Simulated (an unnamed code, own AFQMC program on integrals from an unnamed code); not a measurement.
# B₃H (singlet): AFQMC on the coupled-cluster ladder, cc-pVDZ, part 2 of 2

unnamed code, Gaussian basis, and an in-house AFQMC program on its integrals; all values are calculated; cc-pVDZ, frozen cores.

### Step 13. Phaseless AFQMC, single-determinant trial on RHF

It reads the integrals that the CCSD(T) run on this determinant wrote.

The run is started by

```
afqmc ham --method phaseless --trial hf --walkers 120 --populations 1 --least-time 40 --time-step 0.005 --steps-per-block 20 --equilibration-blocks 112 --max-blocks 600 --target-error 0.00114 --factor-cut 1e-05 --seed 550 --taylor-order 6
```

Output:

```text
orbitals 44  electrons 5 5  factors 366 of 441
reference energy -74.39086939 Eh
CCSD correlation -0.27587768 Eh in 15 cycles, weight of the determinant in the CISD state 0.8044
energy of the start -74.390869 Eh
 block  time / (1/Eh)  mean weight  energy / Eh
     1     0.100  1.0011  -74.433007
     2     0.200  1.0007  -74.474116
     3     0.300  1.0030  -74.500859
     4     0.400  0.9994  -74.522460
     5     0.500  1.0021  -74.527446
     6     0.600  0.9987  -74.561053
     7     0.700  1.0006  -74.577622
     8     0.800  1.0009  -74.583926
     9     0.900  1.0009  -74.593589
    10     1.000  1.0009  -74.609423
    18     1.800  1.0006  -74.663719
    35     3.500  1.0003  -74.680318
    52     5.200  1.0010  -74.717927
    69     6.900  0.9997  -74.711338
    86     8.600  1.0001  -74.713428
   103    10.300  0.9987  -74.694777
   120    12.000  0.9996  -74.706255
   137    13.700  0.9992  -74.681007
   154    15.400  1.0003  -74.643698
   171    17.100  1.0015  -74.731098
   188    18.800  1.0011  -74.682022
   205    20.500  0.9984  -74.678937
   222    22.200  0.9995  -74.650834
   239    23.900  1.0027  -74.650056
   256    25.600  0.9989  -74.678788
   273    27.300  0.9997  -74.672937
   290    29.000  0.9997  -74.688812
   307    30.700  0.9994  -74.681888
   324    32.400  0.9970  -74.696214
   341    34.100  0.9995  -74.699330
   358    35.800  1.0026  -74.730969
   375    37.500  1.0034  -74.753559
   392    39.200  1.0004  -74.698526
   409    40.900  1.0000  -74.693413
   426    42.600  0.9992  -74.645358
   443    44.300  0.9986  -74.707933
   460    46.000  0.9998  -74.665480
   477    47.700  1.0005  -74.726323
   494    49.400  1.0006  -74.684789
   511    51.100  0.9991  -74.652674
   528    52.800  1.0006  -74.704248
   545    54.500  0.9994  -74.721546
   562    56.200  1.0002  -74.646407
   579    57.900  0.9980  -74.671517
   596    59.600  1.0013  -74.721839
   613    61.300  1.0003  -74.796095
   630    63.000  0.9985  -74.675541
   647    64.700  0.9994  -74.692037
   664    66.400  0.9999  -74.668964
   681    68.100  1.0011  -74.665362
   698    69.800  0.9990  -74.665537
blocks merged  error / Eh  count
     1  0.001314  600
     2  0.001768  300
     4  0.002343  150
     8  0.002999  75
    16  0.003696  37
    32  0.004486  18
    64  0.004912  9
energy -74.691699 +/- 0.004486 Eh
```

Energy -2032.4647 ± 0.1221 eV. The run doesn't count as converged. Caveats: constraint bias not in the error; error above the target.

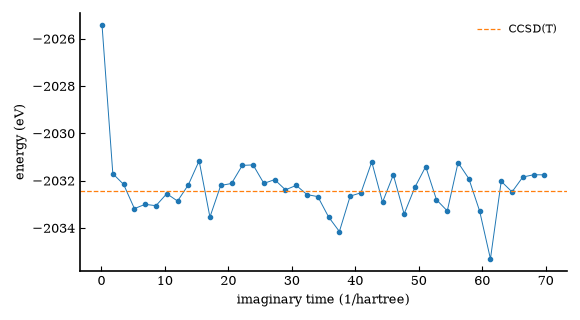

Block energies along the walk.

### Step 14. Free-projection AFQMC, CISD trial on RHF

It reads the integrals that the CCSD(T) run on this determinant wrote.

The run is started by

```
afqmc ham --method free --trial cisd --walkers 60 --time-step 0.03 --max-blocks 80 --target-error 0.00038 --factor-cut 1e-05 --seed 66 --times 0,0.21,0.42,0.81,1.2,1.8,2.4,3 --taylor-order 8
```

Output:

```text
orbitals 44  electrons 5 5  factors 366 of 441
reference energy -74.39086939 Eh
CCSD correlation -0.27587768 Eh in 15 cycles, weight of the determinant in the CISD state 0.8044
repeat  energy at the last time / Eh  error
    10  -74.698835  0.004711
    20  -74.696723  0.003095
    30  -74.697631  0.002492
    40  -74.696660  0.002016
    50  -74.696889  0.002013
    60  -74.695117  0.001905
    70  -74.694392  0.001804
    80  -74.694154  0.001633
time / (1/Eh)  energy / Eh  error  mean overlap
  0.00  -74.666505  0.000658  1.2415
  0.21  -74.673772  0.000636  1.2559
  0.42  -74.679111  0.000635  1.2519
  0.81  -74.684596  0.000700  1.2535
  1.20  -74.687869  0.000842  1.2461
  1.80  -74.689794  0.000953  1.2630
  2.40  -74.691617  0.001392  1.2779
  3.00  -74.694154  0.001633  1.2484
energy -74.694154 +/- 0.001633 Eh
```

Energy -2032.5315 ± 0.0444 eV. The run doesn't count as converged. Caveats: remainder of the start not in the error; start not forgotten; error above the target.

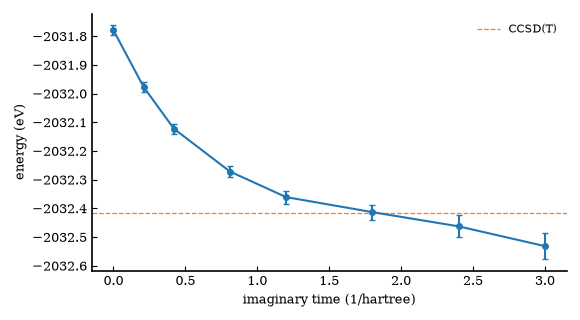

Energy against projection time, with error bars.

### Step 15. UHF

The input, in.yaml:

```yaml
crystal:
  periodic: [false, false, false]
  atoms:
    - {symbol: B, position_ang: [0.000000, 0.000000, 0.877935]}
    - {symbol: B, position_ang: [0.000000, -0.744017, -0.535109]}
    - {symbol: B, position_ang: [0.000000, 0.744017, -0.535109]}
    - {symbol: H, position_ang: [0.000000, 0.000000, 2.062404]}
basis:
  gaussian: {orbitals: cc-pVDZ}
magnetization: {spin_polarized: true, initial_magnetization: 0}
hamiltonian: {xc: hf}
output: {orbitals: {seedname: orbitals}}
```

The run is started by

```
dft run in.yaml --threads 1 --pin off --events-out ev --progress --plain --max-ram 1843MiB
```

Output (excerpt; [...] marks lines left out):

```text
Functional definition: HF
  name "HF"
  cite "Fock, Z. Phys. 61, 126 (1930) doi:10.1007/BF01340294"
  parent pbe
[...]
441 factors; integrals over basis functions are off by at most 9.0e-4 eV
[...]
mean field -2024.78673610 eV, -74.4095401019 hartree, gradient 2.3e-5 eV, S^2 1.097205; 10 other end points of the search recorded, 0 dependent functions left out
reference -2024.78673610 eV, -74.4095401019 hartree; 8, 8 occupied and 39, 39 virtual orbitals, 441 factors
Total energy: -2024.78673610 eV, -74.4095401019 hartree
```

Run time: 1.4 s. Hardware: 1 thread of Arm Neoverse V1, shared host.

From the report: ⟨S²⟩ of the determinant 1.097 (pure singlet: 0.00). The determinant is far from a pure spin state, so its energy mixes those of several spin states (harmless only where they are near-degenerate, as at dissociation).

### Step 16. CCSD(T) on UHF

Edit in.yaml of step 15 so:

```diff
@@ -10,3 +10,2 @@
 magnetization: {spin_polarized: true, initial_magnetization: 0}
-hamiltonian: {xc: hf}
-output: {orbitals: {seedname: orbitals}}
+correlation: {method: ccsd_t, electrons: outside_noble_gas, hamiltonian_folder: ham}
```

Same command.

Output (excerpt; [...] marks lines left out):

```text
Functional definition: HF
  name "HF"
  cite "Fock, Z. Phys. 61, 126 (1930) doi:10.1007/BF01340294"
  parent pbe
[...]
441 factors; integrals over basis functions are off by at most 9.0e-4 eV
[...]
mean field -2024.78673610 eV, -74.4095401019 hartree, gradient 2.4e-6 eV, S^2 1.097203; 23 other end points of the search recorded, 0 dependent functions left out
determinant -2024.78673610 eV, -74.4095401019 hartree, with singles and doubles -2031.67190695 eV, -74.6625654638 hartree
determinant -2024.57969268 eV, -74.4019313966 hartree, with singles and doubles -2031.69633428 eV, -74.6634631516 hartree
determinant -2024.40220102 eV, -74.3954086985 hartree, with singles and doubles -2030.48851453 eV, -74.6190765943 hartree
determinant -2023.01205278 eV, -74.3443216928 hartree, with singles and doubles -2029.49742200 eV, -74.5826546156 hartree
[...]
determinant -2024.57969268 eV, -74.4019313966 hartree, with singles and doubles -2031.78699846 eV, -74.6667949989 hartree
determinant -2024.47541668 eV, -74.3980993244 hartree, with singles and doubles -2031.72079473 eV, -74.6643620567 hartree
determinant -2024.27868015 eV, -74.3908693902 hartree, with singles and doubles -2031.78496064 eV, -74.6667201101 hartree
3 core orbitals not correlated: weight in the atoms' cores, before any rotation towards them, 1.000 or more for the frozen orbitals, at most 0.000 for the correlated occupied ones
reference -2024.78673610 eV, -74.4095401019 hartree; 5, 5 occupied and 39, 39 virtual orbitals, 441 factors
second order -5.55919886 eV of doubles, -0.00000000 eV of singles
cycle   1  -6.93302730 eV  change    5.3e-7 eV  update   1.9e-6
perturbative correction -0.52827049 eV, -0.0194135825 hartree
WARN: the results are in doubt because among natural orbitals full CI differs from the method by -0.106 eV
Total energy: -2032.24803389 eV, -74.6837377381 hartree
In doubt: among natural orbitals full CI differs from the method by -0.106 eV
```

Run time: 11 s. Hardware: 1 thread of Arm Neoverse V1, shared host.

From the report: ⟨S²⟩ of the determinant 1.097 (pure singlet: 0.00); correlation -7.4613 eV; T1 0.112; largest double amplitude 0.10. The determinant is far from a pure spin state, so its energy mixes those of several spin states (harmless only where they are near-degenerate, as at dissociation). Mind the lines of doubt at the end of the log.

This run also writes the integrals to the folder ham.

### Step 17. CCSDT(Q) on UHF

Edit in.yaml of step 16 so:

```diff
@@ -10,2 +10,2 @@
 magnetization: {spin_polarized: true, initial_magnetization: 0}
-correlation: {method: ccsd_t, electrons: outside_noble_gas, hamiltonian_folder: ham}
+correlation: {method: ccsdt_q, electrons: outside_noble_gas}
```

Launched as before.

Output (excerpt; [...] marks lines left out):

```text
Functional definition: HF
  name "HF"
  cite "Fock, Z. Phys. 61, 126 (1930) doi:10.1007/BF01340294"
  parent pbe
[...]
859 factors; integrals over basis functions are off by at most 2.1e-7 eV
[...]
mean field -2024.78675065 eV, -74.4095406367 hartree, gradient 2.1e-6 eV, S^2 1.097205; 23 other end points of the search recorded, 0 dependent functions left out
determinant -2024.78675065 eV, -74.4095406367 hartree, with singles and doubles -2031.67191279 eV, -74.6625656784 hartree
determinant -2024.57970736 eV, -74.4019319361 hartree, with singles and doubles -2031.69633928 eV, -74.6634633355 hartree
determinant -2024.40221268 eV, -74.3954091269 hartree, with singles and doubles -2030.48851873 eV, -74.6190767489 hartree
determinant -2023.01206708 eV, -74.3443222184 hartree, with singles and doubles -2029.49742389 eV, -74.5826546853 hartree
[...]
determinant -2024.78675065 eV, -74.4095406367 hartree, with singles and doubles -2031.71976835 eV, -74.6643243376 hartree
determinant -2024.57970736 eV, -74.4019319361 hartree, with singles and doubles -2031.78700301 eV, -74.6667951658 hartree
determinant -2024.47543043 eV, -74.3980998297 hartree, with singles and doubles -2031.72080057 eV, -74.6643622713 hartree
determinant -2024.27869272 eV, -74.3908698522 hartree, with singles and doubles -2031.78496605 eV, -74.6667203090 hartree
3 core orbitals not correlated: weight in the atoms' cores, before any rotation towards them, 1.000 or more for the frozen orbitals, at most 0.000 for the correlated occupied ones
reference -2024.78675065 eV, -74.4095406367 hartree; 5, 5 occupied and 39, 39 virtual orbitals, 859 factors
second order -5.55920556 eV of doubles, -0.00000000 eV of singles
cycle   1  -5.97618329 eV  change   -4.2e-1 eV  update   1.2e-1
[...]
cycle  28  -7.62052491 eV  change    5.6e-7 eV  update   1.1e-7
perturbative correction -0.08876758 eV, -0.0032621485 hartree
Total energy: -2032.49604315 eV, -74.6928519104 hartree
```

Wall time 52 s (1 thread of Arm Neoverse V1, shared host); peak memory 0.38 GiB.

From the report: ⟨S²⟩ of the determinant 1.097 (pure singlet: 0.00); correlation -7.7093 eV; T1 0.138; largest double amplitude 0.15. The determinant is far from a pure spin state, so its energy mixes those of several spin states (harmless only where they are near-degenerate, as at dissociation).

### Step 18. Phaseless AFQMC, single-determinant trial on UHF

It reads the integrals that the CCSD(T) run on this determinant wrote.

The run is started by

```
afqmc ham --method phaseless --trial hf --walkers 120 --populations 1 --least-time 40 --time-step 0.005 --steps-per-block 20 --equilibration-blocks 112 --max-blocks 600 --target-error 0.00114 --factor-cut 1e-05 --start spin_pure --seed 550 --taylor-order 6
```

Output:

```text
orbitals 44  electrons 5 5  factors 366 of 441
reference energy -74.40954010 Eh
CCSD correlation -0.25478359 Eh in 16 cycles, weight of the determinant in the CISD state 0.6344
energy of the start -74.429931 Eh
 block  time / (1/Eh)  mean weight  energy / Eh
     1     0.100  1.0008  -74.473389
     2     0.200  1.0004  -74.507423
     3     0.300  1.0028  -74.530445
     4     0.400  0.9998  -74.561187
     5     0.500  1.0024  -74.567434
     6     0.600  0.9989  -74.589757
     7     0.700  1.0005  -74.601611
     8     0.800  1.0009  -74.622295
     9     0.900  1.0016  -74.620858
    10     1.000  1.0006  -74.637143
    18     1.800  0.9993  -74.686446
    35     3.500  1.0000  -74.684043
    52     5.200  0.9994  -74.671233
    69     6.900  0.9982  -74.696180
    86     8.600  0.9996  -74.686876
   103    10.300  0.9980  -74.668999
   120    12.000  0.9999  -74.712483
   137    13.700  0.9985  -74.679627
   154    15.400  1.0009  -74.660504
   171    17.100  0.9998  -74.686641
   188    18.800  1.0018  -74.727845
   205    20.500  1.0000  -74.694757
   222    22.200  0.9990  -74.677739
   239    23.900  1.0017  -74.658513
   256    25.600  0.9985  -74.711119
   273    27.300  0.9999  -74.678068
   290    29.000  0.9987  -74.662632
   307    30.700  0.9994  -74.678524
   324    32.400  0.9981  -74.705132
   341    34.100  1.0001  -74.718922
   358    35.800  1.0005  -74.723728
   375    37.500  1.0014  -74.692171
   392    39.200  1.0003  -74.655866
   409    40.900  1.0004  -74.687157
   426    42.600  1.0006  -74.699559
   443    44.300  0.9988  -74.714368
   460    46.000  0.9988  -74.668524
   477    47.700  1.0008  -74.661607
   494    49.400  1.0002  -74.676331
   511    51.100  0.9997  -74.659556
   528    52.800  0.9988  -74.715913
   545    54.500  1.0002  -74.683315
   562    56.200  0.9996  -74.662285
   579    57.900  0.9986  -74.681701
   596    59.600  0.9997  -74.692291
   613    61.300  1.0005  -74.688458
   630    63.000  0.9995  -74.701795
   647    64.700  1.0003  -74.693449
   664    66.400  0.9992  -74.639923
   681    68.100  1.0015  -74.669426
   698    69.800  0.9996  -74.666796
blocks merged  error / Eh  count
     1  0.000902  600
     2  0.001225  300
     4  0.001642  150
     8  0.002119  75
    16  0.002668  37
    32  0.002559  18
    64  0.002667  9
energy -74.685525 +/- 0.002668 Eh
```

Energy -2032.2967 ± 0.0726 eV. Caveats: constraint bias not in the error; error above the target; large difference.

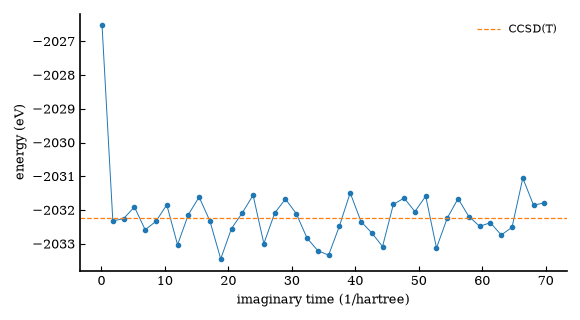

Block energies along the walk.

### Step 19. Free-projection AFQMC, CISD trial on UHF

It reads the integrals that the CCSD(T) run on this determinant wrote.

The run is started by

```
afqmc ham --method free --trial cisd --walkers 60 --time-step 0.03 --max-blocks 80 --target-error 0.00038 --factor-cut 1e-05 --seed 66 --times 0,0.21,0.42,0.81,1.2,1.8,2.4,3 --taylor-order 8
```

Output:

```text
orbitals 44  electrons 5 5  factors 366 of 441
reference energy -74.40954010 Eh
CCSD correlation -0.25478359 Eh in 16 cycles, weight of the determinant in the CISD state 0.6344
repeat  energy at the last time / Eh  error
    10  -74.687161  0.005483
    20  -74.688502  0.003182
    30  -74.686964  0.002376
    40  -74.686590  0.002305
    50  -74.687781  0.002150
    60  -74.687736  0.001993
    70  -74.687947  0.001889
    80  -74.688216  0.001837
time / (1/Eh)  energy / Eh  error  mean overlap
  0.00  -74.664539  0.000676  1.5794
  0.21  -74.672549  0.000712  1.5754
  0.42  -74.676759  0.000759  1.5744
  0.81  -74.680639  0.000785  1.5940
  1.20  -74.682489  0.001083  1.6160
  1.80  -74.685237  0.001246  1.6365
  2.40  -74.686159  0.001502  1.6674
  3.00  -74.688216  0.001837  1.6596
energy -74.688216 +/- 0.001837 Eh
```

Energy -2032.3699 ± 0.0500 eV. The run doesn't count as converged. Caveats: remainder of the start not in the error; start is not spin pure; error above the target; large difference.

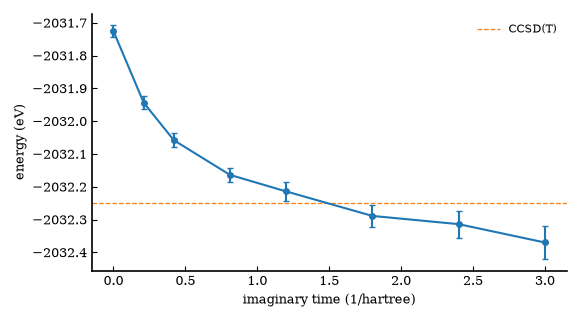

Energy against projection time, with error bars.

### Step 20. All levels side by side

On the UHF determinant, counted from CCSDT(Q) (a yardstick, not exact):

```csv
level,energy (eV),from CCSDT(Q) (kJ/mol),statistical error (kJ/mol)
HF,-2024.7867,+743.8,
MP2,-2030.3459,+207.5,
CCSD,-2031.7198,+74.9,
CCSD(T),-2032.2480,+23.9,
CCSDT(Q),-2032.4960,0.0,
"Phaseless AFQMC, single-determinant trial, step 0.005, 120 walkers",-2032.2967,+19.2,7.0
```

The functionals' totals stand on their own zeros and serve differences with other points: PBE -2035.763 eV; r2SCAN -2037.621 eV; PBE0 -2035.943 eV; B3LYP -2039.163 eV; wB97M-V -2037.863 eV; B2PLYP -2036.447 eV.

### Step 21. What came out

This closing draws on all 2 parts.

| quantity | value |
| --- | --- |
| CCSD(T) on UHF from CCSDT(Q) | +23.9 kJ/mol |
| Phaseless AFQMC, single-determinant trial on UHF from CCSDT(Q) | +19.2 ± 7.0 kJ/mol |

Error bars are statistical and leave out the constraint, the time step and what remains of the start.
